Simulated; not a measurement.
# Single-point calculation, with input and output: ZnAu

- system: ZnAu (Pm-3m, 2 atoms in the cell)
- method: DFT, PBE, plane waves, PAW, spin-orbit coupling

The structure derives from an entry of the Crystallography Open Database. Figures and captions count atoms from 1; the log counts them from 0 in places.

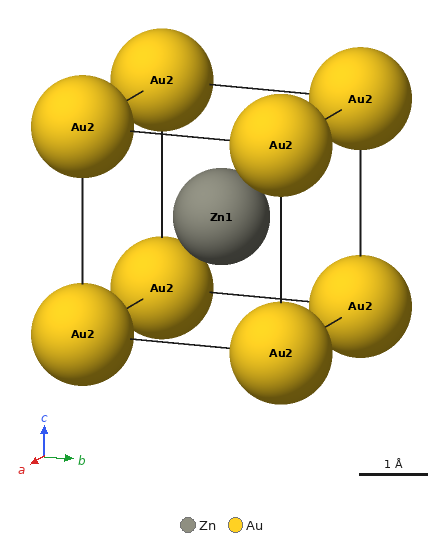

Figure 1. The input geometry (spheres-only view of the cell of the calculation, seen slightly off an axis; atoms are numbered from 1 in the order of the input). An atom can appear more than once, as a periodic image.

The input:
```yaml
crystal:
  lattice:
    - [3.1470014297, 0.0, 0.0]
    - [0.0, 3.1470014297, 0.0]
    - [0.0, 0.0, 3.1470014297]
  atoms:
    - { symbol: Zn, position: [0.5, 0.5, 0.5] }
    - { symbol: Au, position: [0.0, 0.0, 0.0] }
basis:
  ecutwfc: 420
  ecutrho_ratio: 4
kpoints:
  mp_grid: { grid: [8, 8, 8], shift: [0.5, 0.5, 0.5] }
hamiltonian:
  xc: pbe
scf:
  occupations: { method: gaussian, width: 0.05 }
output:
  forces: true
  stress: true
magnetization:
  noncollinear: true
  spin_orbit: true
```

Run on 4 threads of Intel Xeon @ 2.50GHz (Skylake/Cascade Lake), 32 GiB of memory available, shared host.

Launch command:
```bash
dft run input.yaml --threads 4 --pin off --max-ram 9216MiB --backend cpu --events-out ev --progress --plain --runs-dir out
```

Output:
```
Engine: dft, x86_64-unknown-linux-gnu
Pseudopotentials: kind: paw_fr
Pseudopotential: Zn, paw_fr, valence charge 12, recommended cutoff 420 eV (normal), Zn.paw#standard-fr
Pseudopotential: Au, paw_fr, valence charge 19, recommended cutoff 420 eV (normal), Au.paw#standard-fr
Functional definition: PBE
  parameter kappa = 0.804
  parameter beta = 0.06672455060314922
  exchange = pbe_x(kappa = kappa, mu = beta*pi^2/3)
  correlation = pbe_c(beta = beta)
non-collinear run that drives no moment, with spin-orbit: no starting moment large enough to seed its density (crystal.atoms[].spin), no starting occupations that ask for one, no magnetisation constraint and no magnetic field, so the semilocal B_xc is pinned to zero
Crystal: 2 atoms, lattice volume = 31.167 Å³
Basis set: ecut = 420 eV, 619 PW (Γ), exchange–correlation on 48×48×48 points (8 copies of the dense FFT grid, shifted against one another)
Bands: 40, of which v1, the nominal top of the filled ones, is band 31 counted from 1 (30 counted from 0)
Symmetry: 48 space group operations + 48 with time reversal
Magnetic group: BNS 221.93 (UNI 1595), of the structure as read, at distance tolerance 3.1e-5 Å
k-points: 20 of 512
Projection manifold: j_resolved (fully-relativistic pseudo-atomic orbitals)
Non-local potential: Zn, projectors of the file, l = 0: 2, l = 1: 4, l = 2: 6, l = 3: 2
Non-local potential: Au, projectors of the file, l = 0: 3, l = 1: 4, l = 2: 4, l = 3: 2
PAW form: soft (Blöchl's): semilocal exchange-correlation on the pseudo side does not see the compensation charge
PAW one-centre angular grid: Zn, 590 points (default); XC on 64 Gauss nodes
PAW one-centre angular grid: Au, 590 points (default); XC on 64 Gauss nodes
Initial density: superposition of atomic densities (chi_scale 0.1, normalization cell, long waves kept (reshape's long-wave potential 0.00 eV rms))
Initial wavefunctions: pseudopotential atomic-orbital guess
Functional: x = pbe(κ = 0.804, μ = 0.2195149727645171), c = pbe(β = 0.06672455060314922)
SCF iter   1: F=—  HF=-16508.950685 eV  |F-HF|=—  |Δ(HF+E_count)|=         —  Δρ=1.58e-1  dr2=1.03e1  dr2_m=0.00e0 (ungated)  ethr=3.10e-3  |M|=0.00e0 ∫|m|=0.00e0 μB  |m|>n=0.0e0 m-floor=0.0e0 τ_xc=0.0e0  β_m=0.30  ⟨swp⟩=7.6  Hψ=1895  notcnv=0  defer=2
preconditioner: auto → none  [insulator: Δε(μ)=0.185 eV  Ē_g=13.220 eV  σ=0.050 eV  W_gap=0.99  n_scr=6 (ndim 8)  ℏωp=31.9 eV  f_vac=0.000  D(μ)=0.05/eV (n_scr^D=0)  ε∞_Penn≈6.8]
SCF iter   2: F=—  HF=-16506.379065 eV  |F-HF|=—  |Δ(HF+E_count)|=    2.57e0  Δρ=2.66e-2  dr2=9.34e-2  dr2_m=0.00e0 (ungated)  ethr=3.10e-3  |M|=0.00e0 ∫|m|=0.00e0 μB  |m|>n=0.0e0 m-floor=0.0e0 τ_xc=0.0e0  β_m=0.29  ⟨swp⟩=3.0  Hψ=896  notcnv=0  defer=76
SCF iter   3: F=—  HF=-16506.326980 eV  |F-HF|=—  |Δ(HF+E_count)|=   5.21e-2  Δρ=1.98e-2  dr2=4.17e-2  dr2_m=0.00e0 (ungated)  ethr=3.01e-4  |M|=0.00e0 ∫|m|=0.00e0 μB  |m|>n=0.0e0 m-floor=0.0e0 τ_xc=0.0e0  β_m=0.45  ⟨swp⟩=2.1  Hψ=747  notcnv=0  defer=78
SCF iter   4: F=—  HF=-16506.313044 eV  |F-HF|=—  |Δ(HF+E_count)|=   1.39e-2  Δρ=5.43e-3  dr2=6.49e-3  dr2_m=0.00e0 (ungated)  ethr=1.35e-4  |M|=0.00e0 ∫|m|=0.00e0 μB  |m|>n=0.0e0 m-floor=0.0e0 τ_xc=0.0e0  β_m=0.43  ⟨swp⟩=2.0  Hψ=775  notcnv=0  defer=78
SCF iter   5: F=—  HF=-16506.311869 eV  |F-HF|=—  |Δ(HF+E_count)|=   1.18e-3  Δρ=1.40e-3  dr2=4.90e-4  dr2_m=0.00e0 (ungated)  ethr=2.09e-5  |M|=0.00e0 ∫|m|=0.00e0 μB  |m|>n=0.0e0 m-floor=0.0e0 τ_xc=0.0e0  β_m=0.72  ⟨swp⟩=2.0  Hψ=685  notcnv=0  defer=78
SCF iter   6: F=—  HF=-16506.312308 eV  |F-HF|=—  |Δ(HF+E_count)|=   4.39e-4  Δρ=4.75e-4  dr2=1.05e-4  dr2_m=0.00e0 (ungated)  ethr=1.58e-6  |M|=0.00e0 ∫|m|=0.00e0 μB  |m|>n=0.0e0 m-floor=0.0e0 τ_xc=0.0e0  β_m=0.69  ⟨swp⟩=2.0  Hψ=668  notcnv=0  defer=78
SCF iter   7: F=—  HF=-16506.312277 eV  |F-HF|=—  |Δ(HF+E_count)|=   3.10e-5  Δρ=9.48e-5  dr2=3.78e-6  dr2_m=0.00e0 (ungated)  ethr=3.38e-7  |M|=0.00e0 ∫|m|=0.00e0 μB  |m|>n=0.0e0 m-floor=0.0e0 τ_xc=0.0e0  β_m=0.85  ⟨swp⟩=2.0  Hψ=466  notcnv=0  defer=78
SCF iter   8: F=—  HF=-16506.312273 eV  |F-HF|=—  |Δ(HF+E_count)|=   4.39e-6  Δρ=1.16e-5  dr2=3.76e-8  dr2_m=0.00e0 (ungated)  ethr=3.23e-10  |M|=0.00e0 ∫|m|=0.00e0 μB  |m|>n=0.0e0 m-floor=0.0e0 τ_xc=0.0e0  β_m=0.92  ⟨swp⟩=3.0  Hψ=1533  notcnv=0
SCF iter   9: F=-16506.312273 eV  HF=-16506.312273 eV  |F-HF|=6.95e-10  |Δ(HF+E_count)|=   1.01e-8  Δρ=1.95e-6  dr2=1.05e-9  dr2_m=0.00e0 (ungated)  ethr=1.21e-10  |M|=0.00e0 ∫|m|=0.00e0 μB  |m|>n=0.0e0 m-floor=0.0e0 τ_xc=0.0e0  ⟨swp⟩=1.7  Hψ=1151  notcnv=0
SCF 1 converged in 9 iterations: F = -16506.312273 eV  dr2 = 1.05e-9
  greatest PAW one-centre occupation: 1.000 electrons in one spin orbital (limit 2), on the Au atom at site 1 (counted from 0), in its partial waves of l = 0
```

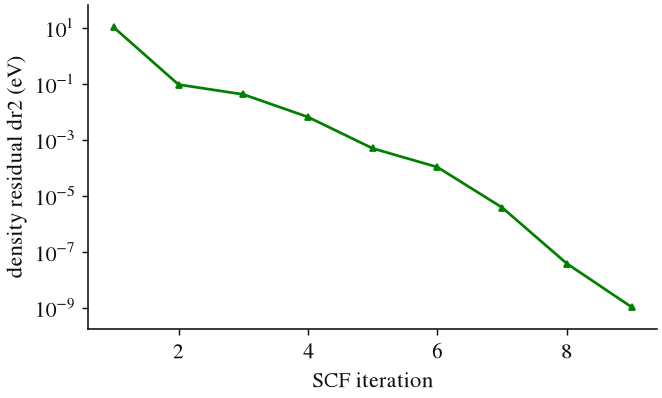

Figure 2. Convergence of the self-consistent field: density residual dr2 against the SCF iteration. The residual falls at every step.

```
SCF converged after 9 iterations
Magnetization: |M| = 0.0000 μB,  M = (+0.0000, +0.0000, +0.0000) μB
Absolute magnetization: 0.0000 μB (∫|m|)
  site 0: m = (+0.0000, +0.0000, +0.0000) μB, |m| = 0.0000 μB  (R = 1.12 Å)
  site 1: m = (+0.0000, +0.0000, +0.0000) μB, |m| = 0.0000 μB  (R = 1.12 Å)
Free energy (F): -16506.312273 eV
Harris-Foulkes:  -16506.312273 eV  (|F-HF|=6.95e-10)
Internal energy: -16506.312243 eV  (E = F + TS)
E sigma→0 (E₀):  -16506.312258 eV
Entropy (-TS):   -0.000030 eV (-0.015 meV/atom)
Fermi energy:    17.140077 eV
--- Per-component energies (eV) ---
  E_band       = -172.953018
  E_kinetic    = 736.340927
  E_local      = -3242.901662  (includes V_loc(G=0)·N_el)
  E_nonlocal   = 672.637016
  E_hartree    = 1370.546457
  E_xc         = -366.558664
  E_vxc        = -329.076235  (∫ρ·V_xc dr)
  E_paw        = -11561.663157  (= ΣΔE_a)
  E_vpaw       = -751.049023  (= ΣTr[D̂ρ^β])
  E_aug_tail   = 0.000893  (compensation charges beyond the density's cutoff)
  E_ewald      = -4114.714052
  E_smearing   = -0.000030  (= −TS)
  E_closure    = 0.000000  (closes the sum)
  Σ components = -16506.312273   (vs F -16506.312273, Δ=0.00e0)
--- Forces (eV/Å), atoms counted from 1 ---
  atom   1  Zn     0.00000000    -0.00000000     0.00000000
  atom   2  Au    -0.00000000     0.00000000     0.00000000
  max |Σ_I F_I| component: 6.52e-29 eV/Å
--- Stress (GPa, compression-positive) ---
        3.821719       0.000000       0.000000
        0.000000       3.821719       0.000000
        0.000000       0.000000       3.821719
  P = ⅓ Tr σ = 3.8217 GPa (38.217 kbar)
```

Results in brief:

- outcome: converged
- space group (tolerance 0.01 Å): Pm-3m (221)
- electrons treated: 31
- free energy: −16506.3123 eV
- Fermi energy: 17.140 eV
- net moment of the cell: 0.00 μB
- integrated absolute moment: 0.00 μB
- pressure: 3.82 GPa
- largest force (length of the vector): under 0.001 eV/Å
- wall time: 1.8 s (CPU time 5.5 s)
- peak memory: 0.52 GiB

Notes:

Settings chosen away from the usual ones: kpoints.mp_grid.shift = [0.5, 0.5, 0.5].
